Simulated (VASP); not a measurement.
## La5Ge3: electronic free energy of the static lattice less the lowest against volume, fitted and tested on a withheld row

System: La5Ge3, 10 La and 6 Ge in the cell, space group P6_3/mcm. From the study “La5Ge3: structure and properties in VASP”.

Method: PBEsol; plane waves and PAW (La, Ge_d) (VASP 6.6.1). Settings shared by all rows: PAW datasets (La, Ge_d), PAW release PBE 64, 3×3×4 k-mesh, ENCUT 410 eV, ISMEAR 1, SIGMA 0.2 eV. Spin-orbit coupling is left out, and with elements this heavy it would split and shift bands near the Fermi level. The k-sampling is coarse for a metal, so the Fermi level, pressures and the shape of the cell carry errors. No search among competing phases was made, and a listed structure need not be the one stable at ambient conditions. All values are for a static lattice at zero temperature.

Each row is one run; the cell is scaled evenly and the fractional positions agree within 0.0002.

Computed values, one withheld:

```
volume (Å³/atom)  electronic free energy of the static lattice less the lowest (meV/atom)
          27.278                                                                        ?
          27.858                                                                     9.92
          28.439                                                                     2.72
          29.019                                                                     0.00
            29.6                                                                     1.47
           30.18                                                                     6.68
           30.76                                                                    15.41
```

Choose a law, fit it, and give the withheld electronic free energy of the static lattice less the lowest (volume = 27.278 Å³/atom).

**Law.** Energy against volume follows the Birch–Murnaghan form, which is a polynomial in the Eulerian strain: third order, a cubic in t = (V/29.019)^(−2/3) − 1. In symbols, E = c0 + c1 t + c2 t² + c3 t³, with electronic free energy of the static lattice less the lowest in meV/atom.

**Fit.** Least squares on 6 rows gives c0 = 0.015493, c1 = 43.053, c2 = 11569.3 and c3 = -4350.47.

```
volume (Å³/atom)          t  computed     fit  computed − fit
          27.858   0.027594      9.92   9.921          -0.001
          28.439   0.013551      2.72   2.712           0.008
          29.019          0      0.00   0.015          -0.015
            29.6  -0.013129      1.47   1.454           0.016
           30.18  -0.025813      6.68   6.688          -0.008
           30.76  -0.038098     15.41  15.408           0.002
```

The slope vanishes at t = -0.001859, so the minimum lies at V = 29.019 × (1 + t)^(−3/2) = 29.1 Å³/atom. There B = V d²E/dV² = (4/9)(1 + t)² (d²E/dt²) / V = 56.5 GPa.

Shape and fractional positions are held, so this modulus can lie above that of a cell free to relax.

**Prediction.** At volume = 27.278 Å³/atom, t = 0.042109, so the law predicts 22.018 meV/atom. The computed value is 22.11 meV/atom, 0.092 above the prediction. The row lies beyond the fitted rows, so this is an extrapolation. The miss is 9.1 times the rms residual of the fit, 0.010.

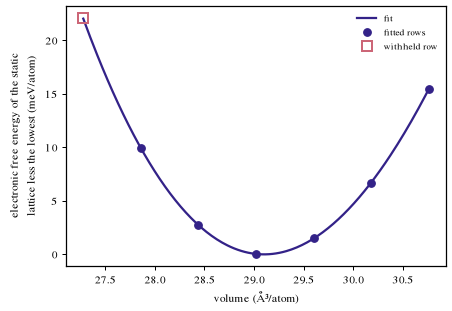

The rows, the fitted law and the withheld row.

Measured cost of this study's runs, whether or not they are used above (VASP, SCF, PBEsol, La5Ge3, 16 atoms, k-mesh 3×3×4, cutoff 410 eV): 7 runs, 4.8 to 5.3 min each, on 8 MPI ranks of AMD EPYC 7R43 (Zen 3), shared host.

[Lines on the potential files, build, host, timing and source positions are cut from VASP's logs without a mark.]

[Logs are printed without paths, hosts, clocks, repeated set-up lines and the standing remarks that a program may print on its own settings, such as how far it seeks lower states.]

[Hosts, paths, dates, database ids (printed as entryN), source tags and the programs' standing remarks are cut or masked in the printed files.]

[A measured line is paired with the nearest computed mode of its activity, which favours agreement.]

[In band tables of VASP the shares of atoms and orbitals are scaled to a sum of 1 inside the atoms' spheres.]
